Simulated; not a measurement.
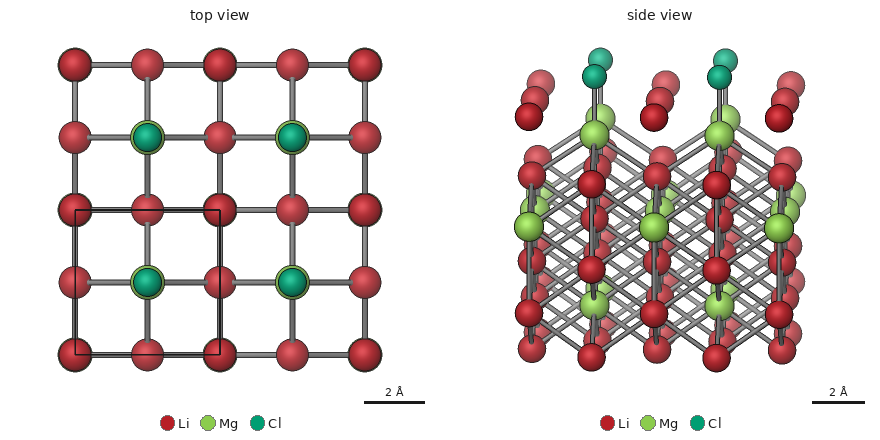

Li3Mg(100) (Fm-3m bulk, the cell from a database of computed structures, not from a measurement, 6 atomic planes (those closer than 0.6 Å count as one), 9 Å, LiMg-terminated) with one adsorbed Cl per surface cell, seen from above and from the side.

The calculation used DFT PBEsol, scalar-relativistic, plane waves, PAW. Cutoff 420 eV, 12 × 12 k-points, Gaussian smearing 0.1 eV, dipole correction. The slab is a cut without reconstruction beyond its cell, at the source's lattice constants, with its lower half held fixed and the rest relaxed. The adsorbates repeat every 4.8 Å and interact, so states at the Fermi level and the work function belong to this dense array. The adsorbate kept the symmetry of its starting site, so it may sit on a saddle point. No spin polarisation (the relaxation was started with spin and lost its moment; a magnetic state may still lie lower). The run warns that the functional's potential is rough in the thin density of the vacuum, where the tip is; weak contrasts and barriers may feel it.

The STM signal is simulated in the Tersoff–Hamann approximation. Bias windows are sharp sums over the levels of the k mesh.

Input

```yaml
crystal:
  lattice:
    - [4.8491654, 0.0, 0.0]
    - [0.0, 4.8491654, 0.0]
    - [0.0, 0.0, 28.0121941489]
  atoms:
    - { symbol: Li, position: [0.5, 0.0, 0.3034392792] }
    - { symbol: Li, position: [0.0, 0.5, 0.3034392792] }
    - { symbol: Li, position: [0.0, 0.0, 0.3646425811] }
    - { symbol: Mg, position: [0.5, 0.5, 0.3646425811] }
    - { symbol: Li, position: [0.0, 0.5, 0.425845883] }
    - { symbol: Li, position: [0.5, 0.0, 0.425845883] }
    - { symbol: Li, position: [0.5, 0.5, 0.4852792199] }
    - { symbol: Mg, position: [0.0, 0.0, 0.4850995799] }
    - { symbol: Li, position: [0.5, 0.0, 0.5448064623] }
    - { symbol: Li, position: [0.0, 0.5, 0.5448064623] }
    - { symbol: Li, position: [0.0, 0.0, 0.63850281] }
    - { symbol: Mg, position: [0.5, 0.5, 0.6019843661] }
    - { symbol: Cl, position: [0.5, 0.5, 0.6836221259] }
basis:
  ecutwfc: 420
  fft_grid_basis: typed
kpoints:
  mp_grid: { grid: [12, 12, 1] }
hamiltonian:
  xc: pbesol
scf:
  occupations: { method: gaussian, width: 0.1 }
output:
  forces: true
  eigenvalues: true
  band_densities:
    - { e_range: [-2.0, -1.0] }
    - { e_range: [-1.0, -0.5] }
    - { e_range: [-0.5, -0.25] }
    - { e_range: [-0.25, 0.0] }
    - { e_range: [0.0, 0.25] }
    - { e_range: [0.25, 0.5] }
    - { e_range: [0.5, 1.0] }
    - { e_range: [1.0, 1.5] }
  band_residual_tolerance: 1.0e-05
  write_potential: true
  elf: true
  write_density: true
  volumetric_format: npy
efield:
  axis: 3
  dipole_correction: true
  ramp_width: 0.04
checkpoint:
  read: start.run
  write: ck
  compress: false
  write_wavefunctions: false
  write_every: 100000
```

Run with:

```sh
dft run input.yaml --threads 2 --pin off --max-ram 4423MiB --backend cpu --events-out ev --progress --plain --runs-dir out
```

This last single point, started from the relaxation's saved density, took 76 s on 2 threads of Arm Neoverse V1 (shared host), peak memory 1.1 GiB.

What does a constant-current image at a set point of 1.8 × 10⁻⁸ e/Å³ show at −0.50 V?

Answer. The brightest spots lie over the adsorbed Cl atom; the darkest points are over the top Li atoms. The corrugation is 70 pm at a mean tip height of 5.0 Å.

Predict the constant-current image at a set point of 6.0 × 10⁻⁸ e/Å³ at +0.25 V.

Answer. The brightest spots lie over the adsorbed Cl atom; the darkest points are over the top Li atoms. The corrugation is 1.2 Å at a mean tip height of 3.9 Å.

The computed images, with the atoms seen from above drawn over one corner (deeper ones smaller):

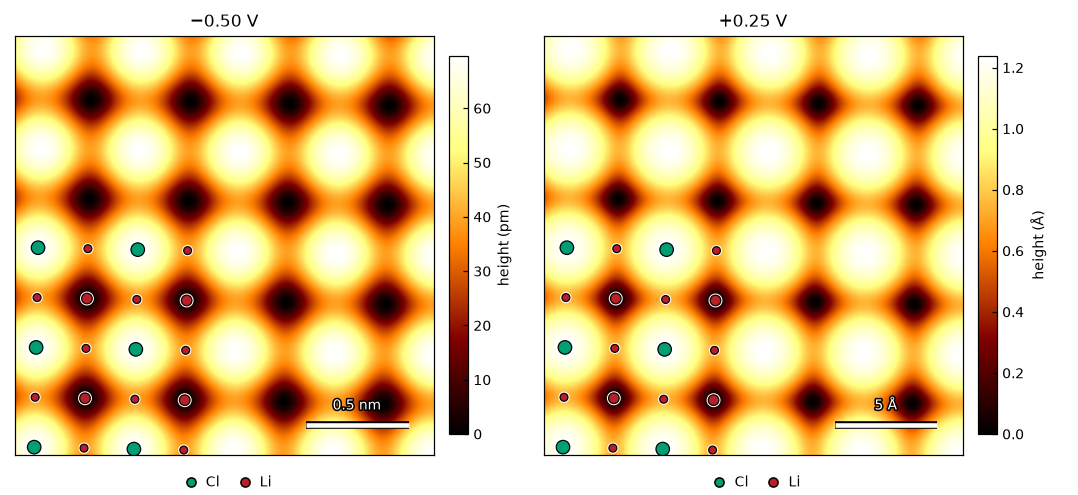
